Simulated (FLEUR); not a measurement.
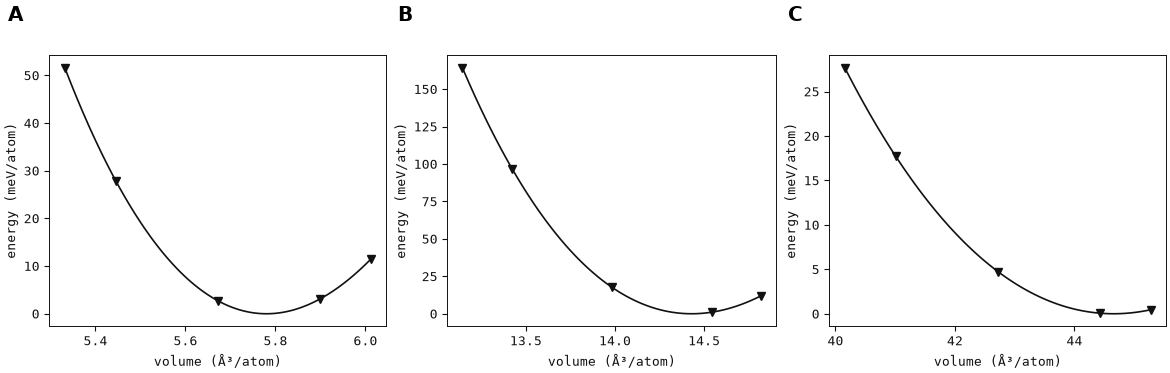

Each panel shows the energy against volume for one of these solids: C, P6_3/mmc (No. 194); Ca, I4/mmm (No. 139); Os, P6_3/mmc (No. 194).

Calculation (FLEUR MaX-R8.1 (later development tree)): all-electron LAPW DFT, no spin polarisation; energies at scaled volumes of the given cell, shape and fractions fixed, counted from the fit's minimum, third-order Birch-Murnaghan fit. Level: RPBE.

**Which panel belongs to which solid?**

A is C (energy from 2.72 meV/atom to 51.61 meV/atom, V0 5.78 Å³/atom, B0 420 GPa); B is Os (energy from 1 meV/atom to 164 meV/atom, V0 14.43 Å³/atom, B0 385 GPa); C is Ca (energy from 0.07 meV/atom to 27.69 meV/atom, V0 44.66 Å³/atom, B0 17.1 GPa).

For C, limits of the calculation: shape and atomic fractions are frozen while scaling, which makes layered, chain and framework solids too stiff.

For Ca, limits of the calculation: shape and atomic fractions are frozen while scaling, which makes layered, chain and framework solids too stiff.

For Os, limits of the calculation: shape and atomic fractions are frozen while scaling, which makes layered, chain and framework solids too stiff.
